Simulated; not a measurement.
# Run report: C4H6F2O (charge +3), single-point calculation

C4H6F2O, charge +3, multiplicity 2, computed with UKS PBEsol/cc-pVTZ-DK.

Some settings of this run were made unusual or wrong on purpose. The geometry comes from this level: PBE0-D4/def2-TZVP. Figures and captions count atoms from 1; the log counts them from 0 in places.

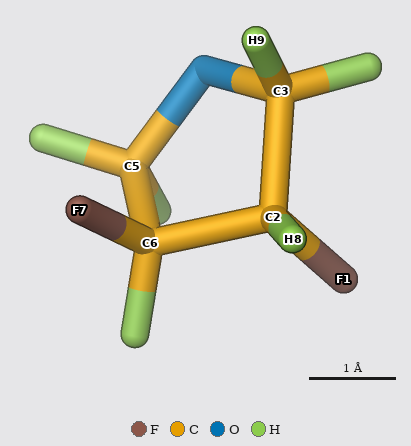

Figure 1. The structure (stick view, seen at a tilt; atoms are numbered from 1 in the order of the input).

**Input**
```yaml
crystal:
  periodic: [false, false, false]
  atoms:
    - {symbol: F, position_ang: [-0.289126, -1.730353, 0.948177]}
    - {symbol: C, position_ang: [0.000428, -0.377223, 0.986873]}
    - {symbol: C, position_ang: [1.310834, -0.095383, 0.290751]}
    - {symbol: O, position_ang: [1.018108, 0.030544, -1.090237]}
    - {symbol: C, position_ang: [-0.383426, 0.121025, -1.280724]}
    - {symbol: C, position_ang: [-0.992687, 0.338257, 0.084167]}
    - {symbol: F, position_ang: [-0.975704, 1.682226, 0.415511]}
    - {symbol: H, position_ang: [-0.042898, -0.039824, 2.023665]}
    - {symbol: H, position_ang: [1.741501, 0.838603, 0.670782]}
    - {symbol: H, position_ang: [2.024001, -0.908551, 0.445323]}
    - {symbol: H, position_ang: [-0.612919, 0.951168, -1.953008]}
    - {symbol: H, position_ang: [-0.764792, -0.810535, -1.715396]}
    - {symbol: H, position_ang: [-2.012717, -0.034856, 0.188914]}
basis:
  gaussian: {orbitals: cc-pVTZ-DK}
total_charge: 3
magnetization: {spin_polarized: true, initial_magnetization: 1}
hamiltonian: {xc: {name: PBEsol}}
scf: {lower_state_search: light}
output: {forces: true}
```

Run on 4 threads of Intel Xeon @ 2.50GHz, 15 GiB of memory available, shared host.

Run as:
```bash
dft run in.yaml --threads 4 --pin off --events-out ev --progress --plain --max-ram 11315MiB
```

**The program's output**
```
Functional definition: PBEsol
  name "PBEsol"
  cite "Perdew et al., Phys. Rev. Lett. 100, 136406 (2008) doi:10.1103/PhysRevLett.100.136406"
  cite "Perdew, Burke & Ernzerhof, Phys. Rev. Lett. 77, 3865 (1996) doi:10.1103/PhysRevLett.77.3865"
  parent pbesol
  exchange = pbesol_x
  correlation = pbesol_c
1479 factors; their error is unknown
mean field evaluation 1: about -11614.4785 eV, gradient 7.4e1 eV
mean field evaluation 2: about -11567.0222 eV, gradient 1.3e2 eV
mean field evaluation 4: about -11619.3456 eV, gradient 5.8e1 eV
mean field evaluation 8: about -11634.3666 eV, gradient 1.1e1 eV
mean field evaluation 16: about -11634.9634 eV, gradient 1.3e-1 eV
mean field evaluation 32: about -11634.9067 eV, gradient 2.4e-4 eV
mean field evaluation 64: about -11632.6747 eV, gradient 1.3e1 eV
mean field evaluation 96: about -11633.8549 eV, gradient 5.1e0 eV
mean field evaluation 128: about -11634.4379 eV, gradient 2.4e-1 eV
mean field -11634.90674595 eV, -427.5749364907 hartree, gradient 4.9e-6 eV, S^2 1.167760; 10 other end points of the search recorded, 0 dependent functions left out
the calculation of the forces begins
reference -11634.90677459 eV, -427.5749375432 hartree; 27, 26 occupied and 267, 268 virtual orbitals, 1479 factors
Total energy: -11634.90677459 eV, -427.5749375432 hartree
Relativity: scalar
Atom 0 at    -0.289126    -1.730353     0.948177 Å, force     0.698446     1.798116    -0.074003 eV/Å
Atom 1 at     0.000428    -0.377223     0.986873 Å, force    -0.259514    -3.078110     2.114288 eV/Å
Atom 2 at     1.310834    -0.095383     0.290751 Å, force    -1.318844    -1.553234    -3.088722 eV/Å
Atom 3 at     1.018108     0.030544    -1.090237 Å, force    -0.884317    -0.023109     0.949524 eV/Å
Atom 4 at    -0.383426     0.121025    -1.280724 Å, force     3.124994     1.602242     1.156786 eV/Å
Atom 5 at    -0.992687     0.338257     0.084167 Å, force    -2.185926     2.995383     0.506836 eV/Å
Atom 6 at    -0.975704     1.682226     0.415511 Å, force     0.080483    -1.770418    -0.761376 eV/Å
Atom 7 at    -0.042898    -0.039824     2.023665 Å, force    -0.339253     0.304342     1.218140 eV/Å
Atom 8 at     1.741501     0.838603     0.670782 Å, force     1.187843     1.675524     0.661188 eV/Å
Atom 9 at     2.024001    -0.908551     0.445323 Å, force     1.914951    -0.724430    -0.013208 eV/Å
Atom 10 at    -0.612919     0.951168    -1.953008 Å, force    -0.144520     0.785964    -1.887610 eV/Å
Atom 11 at    -0.764792    -0.810535    -1.715396 Å, force    -0.694000    -1.656780    -1.196144 eV/Å
Atom 12 at    -2.012717    -0.034856     0.188914 Å, force    -1.180342    -0.355488     0.414301 eV/Å
Dipole moment:     0.247509     0.008874    -0.265841 e Å
```

**Outcome**

- outcome: converged
- total energy: −11634.9068 eV
- ⟨S²⟩: 1.168
- SCF solution under orbital rotations: stable
- largest force (length of the vector): 3.743 eV/Å
- wall time: 36 s (CPU time 2.1 min)
- peak memory: 1.3 GiB

The input was spoiled on purpose: charge. The program still converged, but the numbers can't be taken as results for the intended system. ⟨S²⟩ is 1.17 against 0.75 for a pure state: the solution is spin-contaminated.
